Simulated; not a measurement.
# From LDA to G0W0: SnS2 (P6_3mc)

Wanted: the gap of SnS2 (P6_3mc) with a many-body correction, and the time that it takes.

Method: LDA, then G0W0 on it, plane waves, PAW.

### Step 1. Starting point

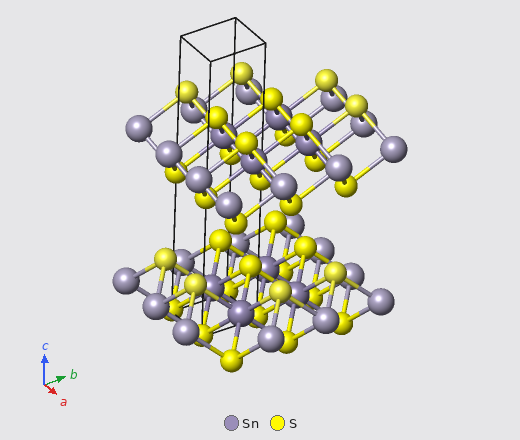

Start, viewed slightly off an axis; tin purple, sulfur yellow. 2×2×1 cells are drawn. Some periodic images of atoms are drawn too.

The start is a structure from the Materials Project. This is not the form that SnS2 usually takes at ambient conditions. The default PAW set here is soft_2. Its files were made with PBE.

### Step 2. Relaxation

The structure is relaxed first.

This step: DFT, LDA, plane waves, PAW.

The input, input.yaml:

```yaml
crystal:
  lattice:
    - [3.6758468805, 0.0, 0.0]
    - [-1.8379234402, 3.1833767789, 0.0]
    - [0.0, 0.0, 12.33894862]
  atoms:
    - { symbol: Sn, position: [0.33333333, 0.66666667, 0.62501007] }
    - { symbol: Sn, position: [0.66666667, 0.33333333, 0.12501007] }
    - { symbol: S, position: [0.66666667, 0.33333333, 0.74340412] }
    - { symbol: S, position: [0.33333333, 0.66666667, 0.24340412] }
    - { symbol: S, position: [0.0, 0.0, 0.00658781] }
    - { symbol: S, position: [0.0, 0.0, 0.50658781] }
kpoints:
  mp_grid: { grid: [6, 6, 2] }
hamiltonian:
  xc: lda
scf:
  occupations: { method: fermi_dirac, width: 0.02 }
relax:
  f_tol: 0.01
  max_steps: 80
  cell: {}
output:
  write_density: true
  write_potential: true
  elf: true
  volumetric_format: npy
```

The run is started by

```sh
$ dft run input.yaml --threads 3 --pin off --max-ram 92160MiB --backend cuda --events-out ev --progress --plain --runs-dir out --devices 1 --max-vram 13GiB
```

Numbers of over 12 decimals in the logs are rounded to 6 here.

The log of the run:

```text
GPUs: using 1 of 1 available (devices: 1).
Engine: dft, x86_64-unknown-linux-gnu
Pseudopotentials: kind: paw
Pseudopotential: Sn, paw, valence charge 14, recommended cutoff 420 eV (normal), Sn.paw
Pseudopotential: S, paw, valence charge 6, recommended cutoff 420 eV (normal), S.paw
Functional definition: SPW92
  exchange = slater_x
  correlation = pw_c
device memory: the entry about to start is reckoned to put 1.3 GiB on a device that reports 77.8 GiB free (of which the cap on the GPU budget leaves the run 13.0 GiB)
GPU FFT provider: cuFFT
GPU libraries: cuBLAS 13.8.2, cuFFT 12.4.0, cuSOLVER 12.3.4
Crystal: 6 atoms, lattice volume = 144.386 Å³
Basis set: ecut = 420 eV, 2837 PW (Γ)
Bands: 32, of which v1, the nominal top of the filled ones, is band 26 counted from 1 (25 counted from 0)
Symmetry: 12 space group operations
Space group: P63mc (ITA 186), of the structure as read, at distance tolerance 5.2e-5 Å
k-points: 14 of 72
Non-local potential: Sn, projectors of the file, l = 0: 2, l = 1: 2, l = 2: 2, l = 3: 2
Non-local potential: S, projectors of the file, l = 0: 2, l = 1: 2, l = 2: 2
PAW form: soft (Blöchl's): semilocal exchange-correlation on the pseudo side does not see the compensation charge
PAW frozen core: Sn, regenerated for the run's functional, and the local potential with it (the file was generated under x = pbe(κ = 0.804, μ = 0.219515), c = pbe(β = 0.066725))
PAW frozen core: S, regenerated for the run's functional, and the local potential with it (the file was generated under x = pbe(κ = 0.804, μ = 0.219515), c = pbe(β = 0.066725))
PAW one-centre angular grid: Sn, 590 points (default); XC on 64 Gauss nodes
PAW one-centre angular grid: S, 110 points (default); XC on 64 Gauss nodes
Initial density: superposition of atomic densities (neutral atoms: chi_scale 0, normalization atom), corrected by the library's trained network
Initial wavefunctions: pseudopotential atomic-orbital guess
GPU buffer pool allocated for 56250 grid points (all kernels)
GPU transforms: local potential and band sums: pruned to the plane-wave sphere, on 25×25×90
Functional: x = slater, c = lda
SCF iter   1: F=—  HF=-15239.526037 eV  |F-HF|=—  |Δ(HF+E_count)|=         —  Δρ=7.44e-3  dr2=7.93e-2  ethr=1.77e-3  ⟨swp⟩=7.8  Hψ=2301  notcnv=0
preconditioner: auto → Resta (q_TF=auto, 2.301 Å⁻¹)  ε∞=3.1  [insulator: Δε(μ)=1.178 eV  Ē_g=15.339 eV  σ=0.020 eV  W_gap=1.00  n_scr=38 (ndim 8)  ℏωp=22.3 eV  f_vac=0.051  D(μ)=0.00/eV (n_scr^D=0)  ε∞_Penn≈3.1]
SCF iter   2: F=—  HF=-15239.503692 eV  |F-HF|=—  |Δ(HF+E_count)|=   2.23e-2  Δρ=3.21e-3  dr2=1.01e-2  ethr=1.52e-4  ⟨swp⟩=2.9  Hψ=726  notcnv=0  defer=28
SCF iter   3: F=—  HF=-15239.500793 eV  |F-HF|=—  |Δ(HF+E_count)|=   2.90e-3  Δρ=7.15e-4  dr2=6.42e-4  ethr=1.95e-5  ⟨swp⟩=2.0  Hψ=840  notcnv=0  defer=28
SCF iter   4: F=—  HF=-15239.500729 eV  |F-HF|=—  |Δ(HF+E_count)|=   6.41e-5  Δρ=1.74e-4  dr2=6.02e-5  ethr=1.23e-6  ⟨swp⟩=3.0  Hψ=889  notcnv=0  defer=28
SCF iter   5: F=—  HF=-15239.500771 eV  |F-HF|=—  |Δ(HF+E_count)|=   4.16e-5  Δρ=4.32e-5  dr2=3.94e-6  ethr=1.16e-7  ⟨swp⟩=2.2  Hψ=747  notcnv=0  defer=28
SCF iter   6: F=—  HF=-15239.500772 eV  |F-HF|=—  |Δ(HF+E_count)|=   1.85e-6  Δρ=1.20e-5  dr2=2.81e-7  ethr=7.57e-9  ⟨swp⟩=2.7  Hψ=750  notcnv=0  defer=28
SCF iter   7: F=—  HF=-15239.500772 eV  |F-HF|=—  |Δ(HF+E_count)|=   2.78e-8  Δρ=5.92e-6  dr2=1.14e-7  ethr=1.92e-10  ⟨swp⟩=9.0  Hψ=3527  notcnv=0
SCF iter   8: F=-15239.500772 eV  HF=-15239.500772 eV  |F-HF|=3.49e-10  |Δ(HF+E_count)|=   1.49e-8  Δρ=1.41e-6  dr2=2.78e-9  ethr=1.92e-10  ⟨swp⟩=11.8  Hψ=4084  notcnv=0
SCF 1 converged in 8 iterations: F = -15239.500772 eV  dr2 = 2.78e-9
  greatest PAW one-centre occupation: 0.994 electrons in one spin orbital (limit 2), on the Sn atom at site 0 (counted from 0), in its partial waves of l = 2
relax step   1: F+E_penalty+E_count = -15239.50077243 eV  Δ(F+E_penalty+E_count) = +0.000e0 eV  max|allowed force component| = 6.846e-2 eV/Å  Δτ_max = 0.0000 Å  P = -2.228 GPa  Ω = 144.386 Å³  (8 SCF iters, dr2 threshold 1.00e-7 eV, accepted)
[... from here on, the SCF cycles and remarks between the steps are left out ...]
relax step   2: F+E_penalty+E_count = -15239.50323757 eV  Δ(F+E_penalty+E_count) = -2.465e-3 eV  max|allowed force component| = 2.533e-1 eV/Å  Δτ_max = 0.1178 Å  P = +1.194 GPa  Ω = 129.576 Å³  energy of the carried Pulay correction = +4.142e-3 eV  (6 SCF iters, dr2 threshold 6.00e-7 eV, rejected (line search))
relax step   3: F+E_penalty+E_count = -15239.55173225 eV  Δ(F+E_penalty+E_count) = -5.096e-2 eV  max|allowed force component| = 1.606e-2 eV/Å  Δτ_max = 0.0337 Å  P = -0.722 GPa  Ω = 138.635 Å³  energy of the carried Pulay correction = +1.557e-3 eV  (10 SCF iters, accepted)
relax step   4: F+E_penalty+E_count = -15239.57411099 eV  Δ(F+E_penalty+E_count) = -2.238e-2 eV  max|allowed force component| = 3.754e-2 eV/Å  Δτ_max = 0.0414 Å  P = +0.085 GPa  Ω = 133.979 Å³  energy of the carried Pulay correction = +2.865e-3 eV  (5 SCF iters, dr2 threshold 6.00e-7 eV, accepted)
relax step   5: F+E_penalty+E_count = -15239.58344976 eV  Δ(F+E_penalty+E_count) = -9.339e-3 eV  max|allowed force component| = 2.484e-2 eV/Å  Δτ_max = 0.0590 Å  P = +0.731 GPa  Ω = 128.837 Å³  energy of the carried Pulay correction = +4.361e-3 eV  (6 SCF iters, dr2 threshold 5.49e-7 eV, accepted)
relax step   6: F+E_penalty+E_count = -15239.58592516 eV  Δ(F+E_penalty+E_count) = -2.475e-3 eV  max|allowed force component| = 6.162e-2 eV/Å  Δτ_max = 0.0114 Å  P = -0.250 GPa  Ω = 130.954 Å³  energy of the carried Pulay correction = +3.738e-3 eV  (5 SCF iters, dr2 threshold 6.00e-7 eV, accepted)
relax step   7: F+E_penalty+E_count = -15239.58653928 eV  Δ(F+E_penalty+E_count) = -6.141e-4 eV  max|allowed force component| = 6.404e-4 eV/Å  Δτ_max = 0.0020 Å  P = +0.004 GPa  Ω = 130.648 Å³  energy of the carried Pulay correction = +3.828e-3 eV  (4 SCF iters, dr2 threshold 3.76e-7 eV, accepted)
relax step   8: F+E_penalty+E_count = -15239.58357997 eV  Δ(F+E_penalty+E_count) = +2.959e-3 eV  max|allowed force component| = 1.459e-3 eV/Å  Δτ_max = 0.0000 Å  P = -0.002 GPa  Ω = 130.648 Å³  stress off target by 1.73e-2 GPa  SCF on the basis re-selected at this cell (its energy is not comparable with the rows above)  (6 SCF iters)
basis re-selected at this cell: Δ(F+E_penalty+E_count) = +2.959e-3 eV, ΔP = -0.005 GPa vs the last step (what re-selecting the basis moved, of the pressure what is left beyond the Pulay correction that the steps carried, after the strain that the cell walked since its last selection, with what the two solves' SCF thresholds leave and, on support functions, any second-order correction that the steps lacked; it is no measure of the basis error at this ecutwfc). The dense FFT grid was sized anew with the basis: this SCF ran on 25×25×80 points, the steps before it on 25×25×90, so part of this shift can come from that change (see relax.cell in the input reference). [rest of the remark cut]
SCF converged after 6 iterations
Free energy (F): -15239.583580 eV
Harris-Foulkes:  -15239.583580 eV  (|F-HF|=2.18e-11)
Internal energy: -15239.583580 eV  (E = F + TS)
E sigma→0 (E₀):  -15239.583580 eV
Fermi energy:    7.396734 eV
--- Per-component energies (eV) ---
  E_band       = -223.519291
  E_kinetic    = 806.701432
  E_local      = -3017.105499  (includes V_loc(G=0)·N_el)
  E_nonlocal   = 66.712602
  E_hartree    = 1608.096823
  E_xc         = -1140.108177
  E_vxc        = -545.405261  (∫ρ·V_xc dr)
  E_paw        = -10276.770688  (= ΣΔE_a)
  E_vpaw       = -750.616025  (= ΣTr[D̂ρ^β])
  E_aug_tail   = 0.000005  (compensation charges beyond the density's cutoff)
  E_ewald      = -3288.572664
  E_core_change = 1.462587  (= ΣΔE_core)
  E_smearing   = -0.000000  (= −TS)
  E_closure    = -0.000000  (closes the sum)
  Σ components = -15239.583580   (vs F -15239.583580, Δ=0.00e0)
--- Forces (eV/Å), atoms counted from 1 ---
  atom   1  Sn     0.00000000     0.00000000    -0.00065515
  atom   2  Sn    -0.00000000    -0.00000000    -0.00065515
  atom   3  S      0.00000000     0.00000000     0.00146143
  atom   4  S     -0.00000000    -0.00000000     0.00146143
  atom   5  S      0.00000000     0.00000000    -0.00080029
  atom   6  S     -0.00000000    -0.00000000    -0.00080029
  max |Σ_I F_I| component: 1.20e-5 eV/Å
--- Stress (GPa, compression-positive) ---
        0.006050       0.000000      -0.000000
        0.000000       0.006050       0.000000
       -0.000000       0.000000      -0.017332
  P = ⅓ Tr σ = -0.0017 GPa (-0.017 kbar)
--- Band table (eV; the first three rows and the last of 14) ---
  k-point 0: bands = [... 22 lower, 6.4243, 6.6213, 6.6213, 6.9785, 8.5697, 9.9365, 10.2209, 10.4249, ... 2 higher]
  k-point 1: bands = [... 22 lower, 6.5408, 6.5408, 6.5408, 6.5408, 9.4229, 9.4229, 10.3138, 10.3138, ... 2 higher]
  k-point 2: bands = [... 22 lower, 5.6658, 6.4506, 6.7610, 6.9382, 9.4693, 9.6820, 11.1318, 11.4145, ... 2 higher]
  k-point 13: bands = [... 22 lower, 5.9191, 5.9191, 5.9245, 5.9245, 9.1825, 9.1825, 12.7071, 12.7071, ... 2 higher]
--- Relaxed structure (7 steps of the walk, 6 accepted, 1 SCFs on fresh bases) ---
  F+E_penalty+E_count = -15239.58357997 eV   max|allowed force component| = 1.459e-3 eV/Å   (the final SCF, on the basis selected at the relaxed cell)
  cell:  # Å, volume = 130.6478 Å³
    - [3.632952, -2.8530678748662526e-11, 0]
    - [-1.816476, 3.146229, 0]
    - [0, 0, 11.430151]
  atoms:
    - { symbol: Sn, position: [0.333333, 0.666667, 0.625104] }
    - { symbol: Sn, position: [0.666667, 0.333333, 0.125104] }
    - { symbol: S, position: [0.666667, 0.333333, 0.753237] }
    - { symbol: S, position: [0.333333, 0.666667, 0.253237] }
    - { symbol: S, position: [0, 0, -0.00333952] }
    - { symbol: S, position: [0, 0, 0.496660] }
```

Wall time 14 s (1 × NVIDIA H100 80GB HBM3 (shared by 6 runs) with 3 threads of AMD EPYC 7R13 (Zen 3), shared host); peak memory 0.96 GiB; 6.8 s of CPU time.

The steps of the relaxation:

| step | energy less that of the first step (eV) | largest force component (eV/Å) | pressure (GPa) | volume (Å³) |
| --- | --- | --- | --- | --- |
| 1 | 0.0000 | 0.0685 | -2.23 | 144.39 |
| 2 | -0.0025 | 0.2533 | 1.19 | 129.58 |
| 3 | -0.0510 | 0.0161 | -0.72 | 138.63 |
| 4 | -0.0733 | 0.0375 | 0.09 | 133.98 |
| 5 | -0.0827 | 0.0248 | 0.73 | 128.84 |
| 6 | -0.0852 | 0.0616 | -0.25 | 130.95 |
| 7 | -0.0858 | 0.0006 | 0.00 | 130.65 |
| 8* | -0.0828 | 0.0015 | 0.00 | 130.65 |

Relaxation steps marked * repeat the geometry before them on a plane-wave basis chosen anew for their cell, so energy and pressure can jump there. Relaxation step 2 was tried and not accepted.

The run keeps the 12 symmetry operations that it works with, so distortions that break them were not tested.

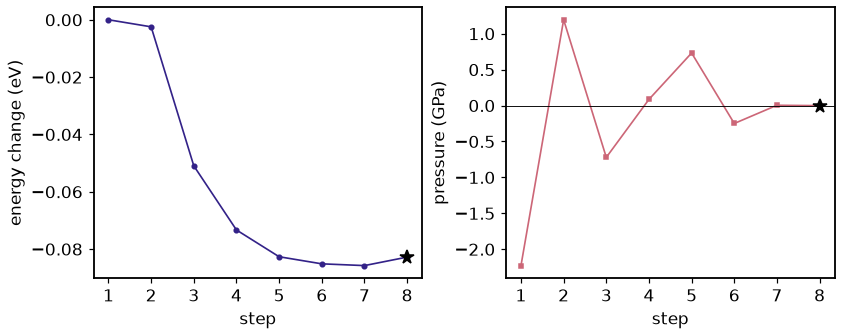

Energy and pressure along the relaxation. Stars mark steps on a basis chosen anew.

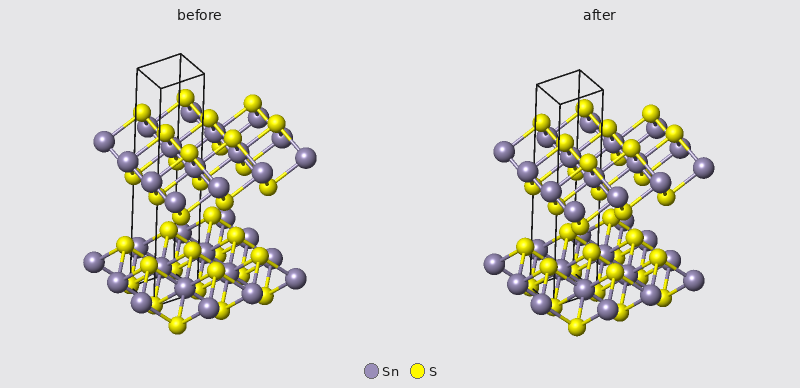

Before and after, at one scale.

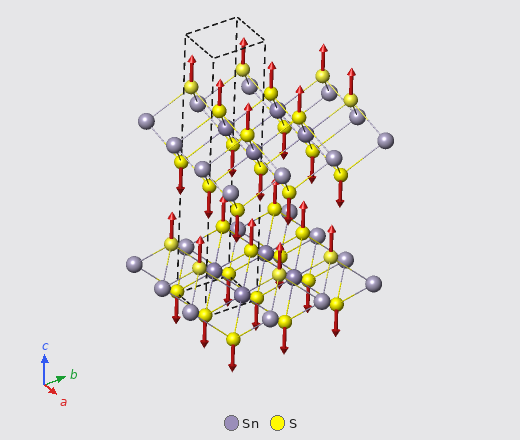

Displacements in the relaxation, exaggerated, measured against the changing cell; the longest in the cell stands for 0.11 Å. 2×2×1 cells are drawn. Some periodic images of atoms are drawn too.

| conventional cell, symmetrised | before | after | change |
| --- | --- | --- | --- |
| a (Å) | 3.676 | 3.633 | -1.2 % |
| b (Å) | 3.676 | 3.633 | -1.2 % |
| c (Å) | 12.339 | 11.430 | -7.4 % |
| volume (Å³/atom) | 24.06 | 21.77 | -9.5 % |

The atoms that moved most (Å, as changes of fractional coordinates times the final cell):

| atom | dx | dy | dz | length |
| --- | --- | --- | --- | --- |
| S5 | 0.000 | 0.000 | -0.113 | 0.113 |
| S6 | 0.000 | 0.000 | -0.113 | 0.113 |
| S4 | 0.000 | 0.000 | 0.112 | 0.112 |
| S3 | 0.000 | 0.000 | 0.112 | 0.112 |

Final coordinates:

```xyz
6
Lattice="3.6330 0.0000 0.0000 -1.8165 3.1462 0.0000 0.0000 0.0000 11.4302" Properties=species:S:1:pos:R:3 pbc="T T T"
Sn    0.0000    2.0975    7.1450
Sn    1.8165    1.0487    1.4300
S     1.8165    1.0487    8.6096
S     0.0000    2.0975    2.8945
S     0.0000    0.0000   -0.0382
S     0.0000    0.0000    5.6769
```

The program's warnings for this run: band table not solved further.

### Step 3. The LDA band structure

Levels along a band path and on the mesh show where this functional puts the band edges.

The input, input.yaml:

```yaml
crystal:
  lattice:
    - [3.6329521129, 0.0, 0.0]
    - [-1.8164760564, 3.1462288205, 0.0]
    - [0.0, 0.0, 11.4301507373]
  atoms:
    - { symbol: Sn, position: [0.3333333333, 0.6666666667, 0.6251043855] }
    - { symbol: Sn, position: [0.6666666667, 0.3333333333, 0.1251043855] }
    - { symbol: S, position: [0.6666666667, 0.3333333333, 0.7532371345] }
    - { symbol: S, position: [0.3333333333, 0.6666666667, 0.2532371345] }
    - { symbol: S, position: [0.0, 0.0, -0.00333952] }
    - { symbol: S, position: [0.0, 0.0, 0.49666048] }
kpoints:
  mp_grid: { grid: [12, 12, 2] }
  band_path:
    path:
      - [[0.0, 0.0, 0.0], [0.5, 0.0, 0.0], [0.33333333, 0.33333333, 0.0], [0.0, 0.0, 0.0], [0.0, 0.0, 0.5], [0.5, 0.0, 0.5], [0.33333333, 0.33333333, 0.5], [0.0, 0.0, 0.5]]
      - [[0.5, 0.0, 0.5], [0.5, 0.0, 0.0]]
      - [[0.33333333, 0.33333333, 0.5], [0.33333333, 0.33333333, 0.0]]
    npoints: 10
hamiltonian:
  xc: lda
scf:
  occupations: { method: fermi_dirac, width: 0.02 }
  n_extra_bands: 6
output:
  eigenvalues: true
  write_density: true
  write_potential: true
  elf: true
  volumetric_format: npy
```

The log of the run:

```text
[...]
GPUs: using 1 of 1 available (devices: 1).
[...]
GPU FFT provider: cuFFT
GPU libraries: cuBLAS 13.8.2, cuFFT 12.4.0, cuSOLVER 12.3.4
Crystal: 6 atoms, lattice volume = 130.648 Å³
Basis set: ecut = 420 eV, 2499 PW (Γ)
Bands: 32, of which v1, the nominal top of the filled ones, is band 26 counted from 1 (25 counted from 0)
Symmetry: 12 space group operations
[...]
k-points: 38 of 288
[...]
GPU buffer pool allocated for 50000 grid points (all kernels)
[...]
SCF iter   1: F=—  HF=-15239.624117 eV  |F-HF|=—  |Δ(HF+E_count)|=         —  Δρ=8.04e-3  dr2=8.73e-2  ethr=1.77e-3  ⟨swp⟩=7.2  Hψ=5655  notcnv=0
[...]
SCF iter   7: F=-15239.598048 eV  HF=-15239.598048 eV  |F-HF|=3.25e-8  |Δ(HF+E_count)|=  1.13e-10  Δρ=4.10e-6  dr2=4.27e-8  ethr=1.92e-10  ⟨swp⟩=8.1  Hψ=3465  notcnv=0
SCF 1 converged in 7 iterations: F = -15239.598048 eV  dr2 = 4.27e-8
[...]
NSCF: frozen V_eff on 93 k-points
SCF converged after 7 iterations
Free energy (F): -15239.598048 eV
[...]
Internal energy: -15239.598048 eV  (E = F + TS)
E sigma→0 (E₀):  -15239.598048 eV
Fermi energy:    7.416925 eV
[...]
--- Band table (eV; the first three rows and the last of 38) ---
  k-point 0: bands = [... 22 lower, 6.4214, 6.6184, 6.6184, 6.9760, 8.5684, 9.9352, 10.2204, 10.4245, ... 2 higher]
  k-point 1: bands = [... 22 lower, 6.5379, 6.5379, 6.5379, 6.5379, 9.4215, 9.4215, 10.3134, 10.3134, ... 2 higher]
  k-point 2: bands = [... 22 lower, 6.2811, 6.4723, 6.7034, 6.9840, 9.0737, 9.9025, 10.6514, 10.8398, ... 2 higher]
  k-point 37: bands = [... 22 lower, 5.9168, 5.9168, 5.9223, 5.9223, 9.1808, 9.1808, 12.7057, 12.7057, ... 2 higher]
```

The job ended after 7.4 s (1 × NVIDIA H100 80GB HBM3 (shared by 6 runs) with 3 threads; peak memory 0.94 GiB).

Reading the cycles: dr2 is the Hartree energy of the density residual (eV), the measure of convergence; HF is the Harris–Foulkes estimate of the energy, which meets the free energy F at convergence.

Numbers from this step:

* filled bands: 26
* gap: 0.8393 eV
* valence top at: k = (0.033, 0.033, 0.000)
* conduction bottom at: M
* least direct gap: 1.248 eV

Over mesh and path the gap is 0.839 eV, from k = (0.033, 0.033, 0.000) to k = (0.500, 0.000, 0.000). The least direct gap found is 1.248 eV, at k = (0.500, 0.000, 0.000).

Electronic bands along the path, in eV, zero at the top of the highest nominally filled band:

| point | band 23 | band 24 | band 25 | band 26 | band 27 | band 28 | band 29 | band 30 |
| --- | --- | --- | --- | --- | --- | --- | --- | --- |
| Γ | -0.56 | -0.37 | -0.37 | -0.01 | 1.58 | 2.95 | 3.24 | 3.44 |
| M | -1.14 | -0.90 | -0.48 | -0.41 | 0.84 | 1.36 | 4.07 | 4.44 |
| K | -1.77 | -1.21 | -1.21 | -0.40 | 2.41 | 2.41 | 4.98 | 5.46 |
| Γ | -0.56 | -0.37 | -0.37 | -0.01 | 1.58 | 2.95 | 3.24 | 3.44 |
| A | -0.45 | -0.45 | -0.45 | -0.45 | 2.44 | 2.44 | 3.33 | 3.33 |
| L | -1.10 | -1.10 | -0.65 | -0.65 | 1.30 | 1.30 | 4.16 | 4.16 |
| H | -1.07 | -1.07 | -1.06 | -1.06 | 2.20 | 2.20 | 5.72 | 5.72 |
| A | -0.45 | -0.45 | -0.45 | -0.45 | 2.44 | 2.44 | 3.33 | 3.33 |
| jump to L | -1.10 | -1.10 | -0.65 | -0.65 | 1.30 | 1.30 | 4.16 | 4.16 |
| M | -1.14 | -0.90 | -0.48 | -0.41 | 0.84 | 1.36 | 4.07 | 4.44 |
| jump to H | -1.07 | -1.07 | -1.06 | -1.06 | 2.20 | 2.20 | 5.72 | 5.72 |
| K | -1.77 | -1.21 | -1.21 | -0.40 | 2.41 | 2.41 | 4.98 | 5.46 |

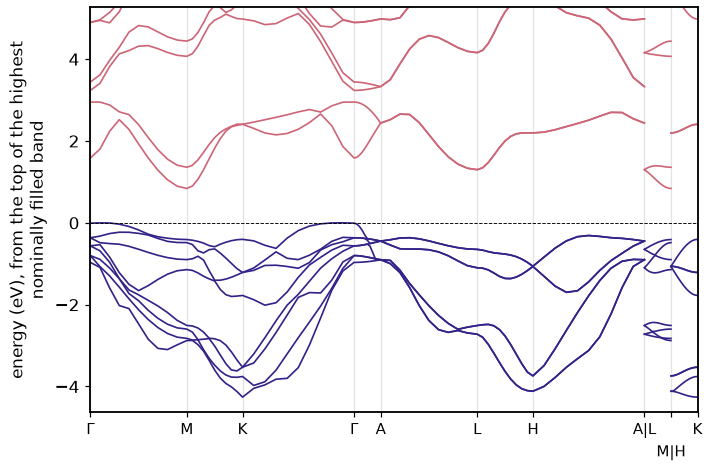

Electronic bands along the path; lines of filled and empty bands in two colours.

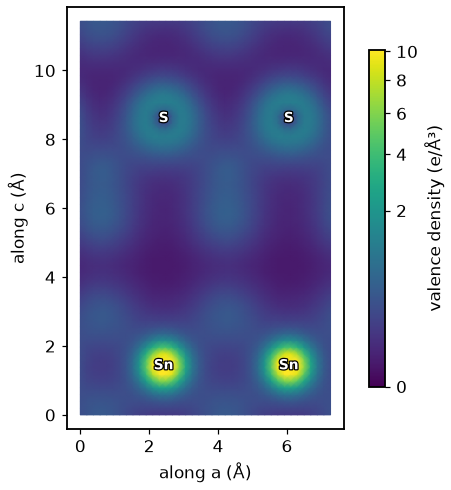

Valence density in the ac plane at fractional y = 0.333, with atoms of Sn and S within 0.2 Å of it. It is the smooth field of the valence electrons, not physical close to the nuclei. The colour scale is stretched toward low values.

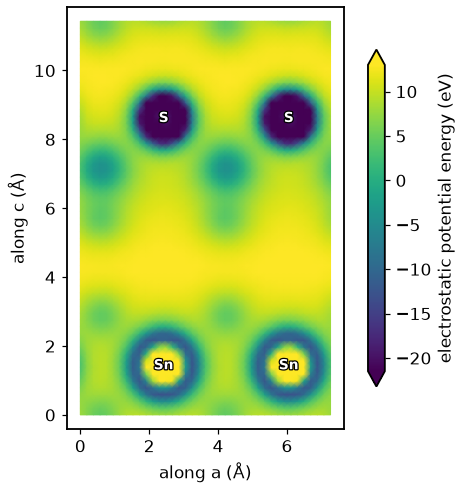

Electrostatic potential energy in the ac plane at fractional y = 0.333, with atoms of Sn and S within 0.2 Å of it. With pseudopotentials it is smooth inside the atoms' cores, unlike the true potential.

(Part 1 of 2 ends here.)

[Paths, hosts, dates, memory and timing lines, banners, echoed tables and standing remarks are left out of the program output.]

[Logs are printed without paths, hosts, clocks, repeated set-up lines and the standing remarks that a program may print on its own settings, such as how far it seeks lower states.]

[Runs of the session that timed out or met a known fault of the program may be left out.]

[Cells called generated may have been cut or substituted from an entry of the Crystallography Open Database or the Materials Project.]

[Hosts, paths, dates, database ids (printed as entryN), source tags and the programs' standing remarks are cut or masked in the printed files.]

[Where an RPA ε∞ is given, it is that of the G0W0 mesh and is not shown converged in it. Names of k-points follow the symmetry that the program found, which can be lower than the space group named. Band edges on a path are those of the sampled points; other points can move an edge, and change direct to indirect where valleys lie close.]

[Hybrid gaps are those of their k-mesh and are not shown converged in it.]
